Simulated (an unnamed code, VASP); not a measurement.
**BiTeI in two plane-wave programs**

Aim: how closely do two programs agree when they are given the same cell, functional and k mesh?

Main program and level: unnamed code; plane waves, with VASP 6.6.1 beside it; band structure at HSE06 and band structure at PBE0.

## Step 1: The structure

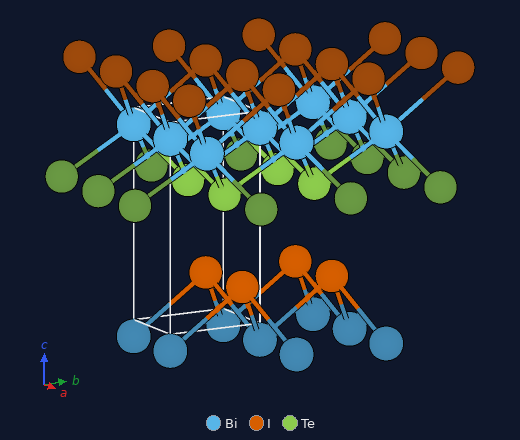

The starting structure, seen slightly off an axis (bismuth blue, iodine orange, tellurium green). 2×2×1 cells are drawn. Some periodic images of atoms are drawn too.

## Step 2: unnamed code: band structure, HSE06

The unnamed code runs on its default PAW (the set named soft_2) files.

Levels along a path test the potential and the projectors away from the mesh points.

The input, input.yaml:

```yaml
crystal:
  lattice:
    - [4.3956872641, 0.0, 0.0]
    - [-2.1978436321, 3.8067768378, 0.0]
    - [0.0, 0.0, 7.22271835]
  atoms:
    - { symbol: Bi, position: [0.0, 0.0, 0.92133509] }
    - { symbol: I, position: [0.3333333333, 0.6666666667, 0.21108586] }
    - { symbol: Te, position: [0.6666666667, 0.3333333333, 0.68687904] }
hamiltonian:
  xc: { exchange: pbe, correlation: pbe, exx: { coeff: 0.25, omega: 0.2 } }
  pseudopotentials: { kind: paw }
kpoints:
  mp_grid: { grid: [4, 4, 2] }
  band_path:
    path:
      - [0.0, 0.0, 0.0]
      - [0.44444, 0.0, 0.0]
      - [0.38889, 0.22222, 0.0]
      - [0.18519, 0.18519, 0.0]
      - [0.0, 0.0, 0.11111]
      - [0.0, 0.0, 0.5]
      - [0.44444, 0.0, 0.5]
      - [0.38889, 0.22222, 0.5]
      - [0.18519, 0.18519, 0.5]
      - [0.03704, 0.03704, 0.5]
      - [0.5, 0.0, 0.38889]
      - [0.33333, 0.33333, 0.0]
      - [0.33333, 0.33333, 0.5]
    npoints: 1
scf:
  occupations: { method: gaussian, width: 0.03 }
  n_extra_bands: 7
output:
  forces: true
  stress: true
  eigenvalues: true
  write_density: true
  write_potential: true
  elf: true
  volumetric_format: npy
```

On the command line:

```
$ dft run input.yaml --threads 4 --pin off --max-ram 9216MiB --backend cpu --events-out ev --progress --plain --runs-dir out
```

Numbers of over 12 decimals in the logs are rounded to 6 here.

Output:

```text
Warning: output.stress: scf.convergence.dr2_threshold = 1e-7 eV (the SCF's general default) is looser than the 3e-10 eV advised for a printed stress (1e-10 eV for each atom of the cell: 3). What an SCF threshold leaves in a stress goes as its square root, and in the free energy as the threshold itself, and one threshold admits the most on a small cell: [figures from the program's tests cut] Set scf.convergence.dr2_threshold to 3e-10 eV or tighter. The threshold is an SCF's pass mark: one that does not reach it within its budget of iterations ends unconverged, or closes short of it on a stop that the run arms, and scf.convergence.dr2_threshold's page says what that costs each kind of run
Warning: output.stress: scf.exx.energy_threshold = 1e-6 eV is looser than the 3e-8 eV advised for a stress under a hybrid functional (1e-8 eV for each atom of the cell: 3). Every SCF of the exchange loop can meet its threshold on dr2 while the loop round them stops early: no threshold on dr2 bounds what that leaves in the stress. Set scf.exx.energy_threshold to 3e-8 eV or tighter. The threshold is the loop's pass mark: a loop that does not reach it within its budget of cycles ends unconverged, and scf.exx.energy_threshold's page has the law
scf.n_extra_bands = 7 over 24 filled bands (N_el = 48.0): the run solves 31 bands
Engine: dft, aarch64-unknown-linux-gnu
Pseudopotentials: kind: paw
Pseudopotential: Bi, paw, valence charge 15, recommended cutoff 420 eV (normal), Bi.paw
Pseudopotential: I, paw, valence charge 17, recommended cutoff 420 eV (normal), I.paw
Pseudopotential: Te, paw, valence charge 16, recommended cutoff 420 eV (normal), Te.paw
Functional definition: unnamed
  parameter a_1 = 0.25
  parameter omega_1 = 0.2/angstrom
  exchange = pbe_x + (-a_1)*pbe_x_sr(omega_1) + a_1*exact_x_sr(omega_1)
  correlation = pbe_c
Crystal: 3 atoms, lattice volume = 120.861 Å³
Basis set: ecut = 420 eV, 2347 PW (Γ), exchange–correlation on 60×60×100 points (8 copies of the dense FFT grid, shifted against one another)
Bands: 31, of which v1, the nominal top of the filled ones, is band 24 counted from 1 (23 counted from 0)
Symmetry: 6 space group operations
Space group: P3m1 (ITA 156), of the structure as read, at distance tolerance 4.9e-5 Å
k-points: 8 of 32 (time reversal used)
Non-local potential: Bi, projectors of the file, l = 0: 2, l = 1: 2, l = 2: 2, l = 3: 2
Non-local potential: I, projectors of the file, l = 0: 2, l = 1: 2, l = 2: 2, l = 3: 2
Non-local potential: Te, projectors of the file, l = 0: 2, l = 1: 2, l = 2: 2, l = 3: 2
PAW form: soft (Blöchl's): semilocal exchange-correlation on the pseudo side does not see the compensation charge
PAW frozen core: Bi, regenerated for the run's functional, and the local potential with it (the file was generated under x = pbe(κ = 0.804, μ = 0.219515), c = pbe(β = 0.066725))
PAW frozen core: I, regenerated for the run's functional, and the local potential with it (the file was generated under x = pbe(κ = 0.804, μ = 0.219515), c = pbe(β = 0.066725))
PAW frozen core: Te, regenerated for the run's functional, and the local potential with it (the file was generated under x = pbe(κ = 0.804, μ = 0.219515), c = pbe(β = 0.066725))
PAW one-centre angular grid: Bi, 590 points (default); XC on 64 Gauss nodes
PAW one-centre angular grid: I, 590 points (default); XC on 96 Gauss nodes
PAW one-centre angular grid: Te, 590 points (default); XC on 64 Gauss nodes
Initial density: superposition of atomic densities (neutral atoms: chi_scale 0, normalization atom), corrected by the library's trained network
Initial wavefunctions: pseudopotential atomic-orbital guess
Functional: x = pbe(κ = 0.804, μ = 0.219515), c = pbe(β = 0.066725), warm-up for x = pbe(κ = 0.804, μ = 0.219515) + 0.25 (exact − pbe) at short range (hse, ω = 0.2 Å⁻¹), c = pbe(β = 0.066725)
SCF iter   1: F=—  HF=-26890.526465 eV  |F-HF|=—  |Δ(HF+E_count)|=         —  Δρ=9.62e-4  dr2=1.26e-3  ethr=1.77e-3  ⟨swp⟩=14.6  Hψ=1163  notcnv=0
preconditioner: auto → none  [insulator: Δε(μ)=1.352 eV  Ē_g=9.960 eV  σ=0.030 eV  W_gap=1.00  n_scr=22 (ndim 8)  ℏωp=14.3 eV  f_vac=0.096  D(μ)=0.00/eV (n_scr^D=0)]
SCF iter   2: F=—  HF=-26890.528680 eV  |F-HF|=—  |Δ(HF+E_count)|=   2.22e-3  Δρ=5.90e-4  dr2=1.46e-3  ethr=2.63e-6  ⟨swp⟩=5.6  Hψ=876  notcnv=0  defer=7
SCF iter   3: F=—  HF=-26890.528605 eV  |F-HF|=—  |Δ(HF+E_count)|=   7.48e-5  Δρ=3.58e-4  dr2=2.53e-4  ethr=2.63e-6  ⟨swp⟩=3.9  Hψ=512  notcnv=0  defer=5
iter 4 solved again at ethr=4.19e-8 eV; its pass at ethr=5.27e-7 eV (dr2=2.01e-5 eV) is discarded
SCF iter   4: F=-26890.528740 eV  HF=-26890.528721 eV  |F-HF|=1.85e-5  |Δ(HF+E_count)|=   1.16e-4  Δρ=1.41e-4  dr2=2.15e-5  ethr=4.19e-8  ⟨swp⟩=3.2  Hψ=984  notcnv=0  defer=2
SCF 1 stopped early in 4 iterations: F = -26890.528740 eV  dr2 = 2.15e-5
  greatest PAW one-centre occupation: 0.999 electrons in one spin orbital (limit 2), on the I atom at site 1 (counted from 0), in its partial waves of l = 2
Initial density: handed on by an earlier stage of this run
Initial wavefunctions: those handed on with the density
Functional: x = pbe(κ = 0.804, μ = 0.219515) + 0.25 (exact − pbe) at short range (hse, ω = 0.2 Å⁻¹), c = pbe(β = 0.066725)
Exchange kernel: α = 0.2500, screened, ω = 0.2000 Å⁻¹, Wigner–Seitz truncation, v(0) = 1111.8900 eV·Å³, q-mesh 4×4×2, nearest image of the exchange supercell L = 14.45 Å, pair-density grid 20×20×32, without the augmentation charges, whose exchange is taken in its separable form by FFT convolution over the k-point mesh (sized by the pseudopotential files, 27×27×50 at the most), smooth part of the exact exchange by density-matrix convolution
Frozen-core exchange: fock
SCF iter   1: F=—  HF=-26903.344423 eV  |F-HF|=—  |Δ(HF+E_count)|=         —  Δρ=3.81e-3  dr2=3.11e-2  ethr=4.48e-7  ⟨swp⟩=11.9  Hψ=1289  notcnv=0
preconditioner: auto → none  [insulator: Δε(μ)=1.855 eV  Ē_g=11.159 eV  σ=0.030 eV  W_gap=1.00  n_scr=22 (ndim 8)  ℏωp=14.3 eV  f_vac=0.097  D(μ)=0.00/eV (n_scr^D=0)]
SCF iter   2: F=—  HF=-26903.339681 eV  |F-HF|=—  |Δ(HF+E_count)|=   4.74e-3  Δρ=1.88e-3  dr2=1.61e-2  ethr=4.48e-7  ⟨swp⟩=5.0  Hψ=1009  notcnv=0
SCF iter   3: F=—  HF=-26903.336715 eV  |F-HF|=—  |Δ(HF+E_count)|=   2.97e-3  Δρ=1.03e-3  dr2=2.46e-3  ethr=4.48e-7  ⟨swp⟩=5.0  Hψ=939  notcnv=0
SCF iter   4: F=—  HF=-26903.344284 eV  |F-HF|=—  |Δ(HF+E_count)|=   7.57e-3  Δρ=8.22e-4  dr2=1.09e-3  ethr=4.48e-7  ⟨swp⟩=4.2  Hψ=786  notcnv=0  defer=1
SCF iter   5: F=—  HF=-26903.344026 eV  |F-HF|=—  |Δ(HF+E_count)|=   2.59e-4  Δρ=1.96e-4  dr2=6.44e-5  ethr=4.48e-7  ⟨swp⟩=3.1  Hψ=574  notcnv=0
SCF iter   6: F=—  HF=-26903.344148 eV  |F-HF|=—  |Δ(HF+E_count)|=   1.22e-4  Δρ=1.35e-4  dr2=2.95e-5  ethr=1.05e-7  ⟨swp⟩=4.1  Hψ=552  notcnv=0
SCF iter   7: F=—  HF=-26903.344143 eV  |F-HF|=—  |Δ(HF+E_count)|=   4.50e-6  Δρ=4.35e-5  dr2=3.88e-6  ethr=5.91e-8  ⟨swp⟩=2.4  Hψ=458  notcnv=0
SCF iter   8: F=-26903.344143 eV  HF=-26903.344143 eV  |F-HF|=7.53e-8  |Δ(HF+E_count)|=   2.33e-7  Δρ=7.54e-6  dr2=1.18e-6  ethr=5.78e-9  ⟨swp⟩=4.1  Hψ=599  notcnv=0  defer=4
SCF 2 stopped early in 8 iterations: F = -26903.344143 eV  dr2 = 1.18e-6
  Residual-converged pass: ⟨swp⟩=4.0  Hψ=742  notcnv=0  max |occ|·‖R‖ = 4.9e-6 eV (tolerance 6.7e-6 eV)  dr2=1.19e-6  dr2_onsite=1.24e-8  max |Δocc| = 0.0e0
hybrid outer 1: dexx = +8.599e-3 eV, tail = 6.28e-5 eV
Exchange kernel: α = 0.2500, screened, ω = 0.2000 Å⁻¹, Wigner–Seitz truncation, v(0) = 1111.8900 eV·Å³, q-mesh 4×4×2, nearest image of the exchange supercell L = 14.45 Å, pair-density grid 20×20×32, without the augmentation charges, whose exchange is taken in its separable form by FFT convolution over the k-point mesh (sized by the pseudopotential files, 27×27×50 at the most), smooth part of the exact exchange by density-matrix convolution
Frozen-core exchange: fock
SCF iter   1: F=—  HF=-26903.343941 eV  |F-HF|=—  |Δ(HF+E_count)|=         —  Δρ=2.91e-5  dr2=1.63e-6  ethr=6.54e-7  ⟨swp⟩=5.8  Hψ=537  notcnv=0
preconditioner: auto → none  [insulator: Δε(μ)=1.857 eV  Ē_g=11.153 eV  σ=0.030 eV  W_gap=1.00  n_scr=22 (ndim 8)  ℏωp=14.3 eV  f_vac=0.098  D(μ)=0.00/eV (n_scr^D=0)]
SCF iter   2: F=—  HF=-26903.343941 eV  |F-HF|=—  |Δ(HF+E_count)|=   1.66e-7  Δρ=1.41e-5  dr2=2.40e-7  ethr=3.14e-9  ⟨swp⟩=4.0  Hψ=666  notcnv=0
SCF iter   3: F=—  HF=-26903.343942 eV  |F-HF|=—  |Δ(HF+E_count)|=   4.68e-7  Δρ=5.35e-6  dr2=8.10e-8  ethr=2.96e-10  ⟨swp⟩=5.1  Hψ=672  notcnv=0  defer=6
SCF iter   4: F=—  HF=-26903.343942 eV  |F-HF|=—  |Δ(HF+E_count)|=   1.67e-8  Δρ=1.11e-6  dr2=2.93e-9  ethr=1.41e-10  ⟨swp⟩=3.4  Hψ=512  notcnv=0  defer=1
SCF iter   5: F=-26903.343942 eV  HF=-26903.343942 eV  |F-HF|=1.26e-9  |Δ(HF+E_count)|=   7.58e-9  Δρ=8.17e-7  dr2=1.85e-9  ethr=3.49e-12  ⟨swp⟩=5.0  Hψ=779  notcnv=0  defer=6
SCF 3 converged in 5 iterations: F = -26903.343942 eV  dr2 = 1.85e-9
  Residual-converged pass: ⟨swp⟩=3.0  Hψ=588  notcnv=0  max |occ|·‖R‖ = 4.7e-7 eV (tolerance 5.4e-7 eV)  dr2=1.85e-9  dr2_onsite=6.94e-11  max |Δocc| = 0.0e0
hybrid outer 2: dexx = +5.360e-7 eV, tail = 1.66e-8 eV, Δε = 2.42e-3 eV (about 7.23e-5 eV left of the loop's levels), ΔF = 5.42e-3 eV/Å (tail 6.91e-4)
NSCF: frozen V_eff on 13 k-points
hybrid SCF converged: 2 outer / 13 inner (+4 warm-up), last move |dexx| = 5.36e-7 eV, tail = 1.66e-8 eV
Stability not checked: this state was not tested for a lower state beside it, because the functional holds exact exchange (a hybrid, or Hartree-Fock), whose exchange loop this test does not read (fock_operator; see scf.lower_state_search)
Free energy (F): -26903.343942 eV
Frozen-core exchange: fock
Harris-Foulkes:  -26903.343942 eV  (|F-HF|=1.26e-9)
Internal energy: -26903.343942 eV  (E = F + TS)
E sigma→0 (E₀):  -26903.343942 eV
Fermi energy:    6.672643 eV
--- Per-component energies (eV) ---
  E_band       = -915.288877
  E_kinetic    = 667.096785
  E_local      = -5333.750882  (includes V_loc(G=0)·N_el)
  E_nonlocal   = 160.040015
  E_hartree    = 2574.280761
  E_xc         = -324.207029
  E_vxc        = -301.110679  (∫ρ·V_xc dr)
  E_exx        = -130.722724  (= α·E_x^exact, valence–valence)
  E_paw        = -20102.878330  (= ΣΔE_a)
  E_vpaw       = -994.680322  (= ΣTr[D̂ρ^β])
  E_aug_tail   = -0.000613  (compensation charges beyond the density's cutoff)
  E_ewald      = -4412.816489
  E_core_change = -0.385433  (= ΣΔE_core)
  E_smearing   = -0.000000  (= −TS)
  E_closure    = 0.000000  (closes the sum)
  Σ components = -26903.343942   (vs F -26903.343942, Δ=0.00e0)
--- Forces (eV/Å), atoms counted from 1 ---
  atom   1  Bi     0.00000000    -0.00000000    -0.12232856
  atom   2  I     -0.00000000    -0.00000000    -0.10627477
  atom   3  Te     0.00000000     0.00000000     0.22886808
  max |Σ_I F_I| component: 2.65e-4 eV/Å
--- Stress (GPa, compression-positive) ---
       -0.456180       0.000000       0.000000
        0.000000      -0.456180       0.000000
        0.000000      -0.000000      -0.486979
  P = ⅓ Tr σ = -0.4664 GPa (-4.664 kbar)
--- Band table (eV; the first three rows and the last of 8) ---
  k-point 0: bands = [... 20 lower, 4.3924, 4.9752, 4.9752, 5.0588, 7.9239, 8.4746, 8.4746, 12.4452, ... 3 higher]
  k-point 1: bands = [... 20 lower, 4.3269, 5.1025, 5.1025, 5.7442, 7.6011, 8.2994, 8.2994, 12.4103, ... 3 higher]
  k-point 2: bands = [... 20 lower, 3.5350, 4.7319, 4.9978, 5.4123, 8.1693, 8.9914, 9.3695, 11.7464, ... 3 higher]
  k-point 7: bands = [... 20 lower, 2.7758, 4.3715, 4.6401, 5.3789, 8.6339, 9.4124, 9.5404, 12.3884, ... 3 higher]
```

Run time: 47 s. Hardware: 4 threads of Arm Neoverse V2, shared host; peak memory 1.4 GiB.

(Part 1 of 2 ends here.)

[Lines on the potential files, build, host, timing and source positions are cut from VASP's logs without a mark.]

[Logs are printed without paths, hosts, clocks, repeated set-up lines and the standing remarks that a program may print on its own settings, such as how far it seeks lower states.]

[Hosts, paths, dates, database ids (printed as entryN), source tags and the programs' standing remarks are cut or masked in the printed files.]
